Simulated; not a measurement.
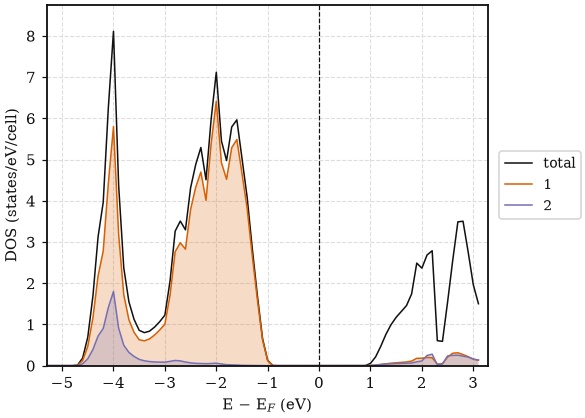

Density of states. Energies are counted from the Fermi level. The partial curves are projected on Löwdin-orthogonalised atomic shells; they sum to less than the total at higher energies, where shells without a projector contribute.

System: BaMg2P2, space group P-3m1 (No. 164), 5 atoms in the cell.

Computed with an electronic-structure code: DFT HSE06, scalar-relativistic, plane waves, PAW, no spin polarisation, 6×6×4 k mesh, 420 eV cutoff, Gaussian smearing of 0.02 eV.

Q: The numbered curves are projections. Which is which? The candidates: Mg, P.

A: 1 is P; 2 is Mg.

Q: Metal or insulator, going by the density of states?

A: There is a gap; over the k points computed it is 1.81 eV.

Cost: the HSE06 single point behind this (5 atoms in its input) took 4.9 min (wall time) on 2 threads of AMD EPYC 9R45 (Zen 5), with a peak memory of 3.8 GiB. The host was shared, so the time is rough. The program was a development build.
